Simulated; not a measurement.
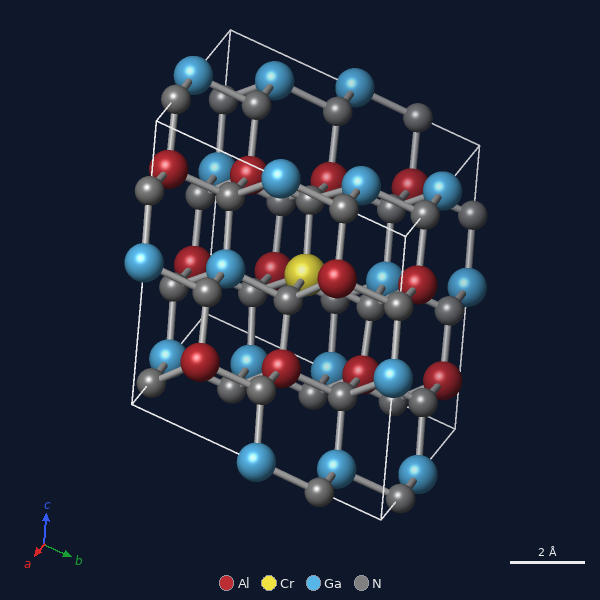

Ball-and-stick representation of a periodic structure, projected slightly off an axis. Lines trace the edges of the supercell. The host is AlGaN$_{2}$, in a cell of 32 sites, and the cell carries a charge of -1.

Q: Describe the defect.

A: Chromium on a gallium site (a substitutional impurity). It is bonded to four N in a tetrahedral arrangement at about 2.0 Å.

Method used: DFT PBE, scalar-relativistic, plane waves, PAW. It ran with plane waves to 420 eV, 2×2×2 k-mesh, Gaussian smearing of 0.01 eV, collinear spins.

Q: Does the defect carry a magnetic moment?

A: Yes, 4.0 μB in the cell.

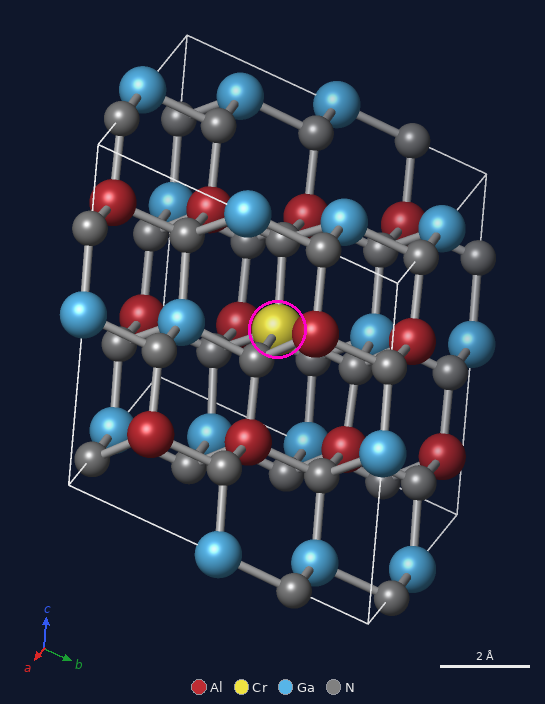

The same cell with a ring at the defect's site.

The atoms were relaxed in the host's cell with the program, DFT PBE, scalar-relativistic, plane waves, PAW.

The PBE relaxation behind this (32 atoms in its input) took 23 s (wall time) on 4 threads of Intel Xeon Platinum 8375C (Ice Lake), with a peak memory of 1.4 GiB. The machine was shared with other jobs. The program was a development build.
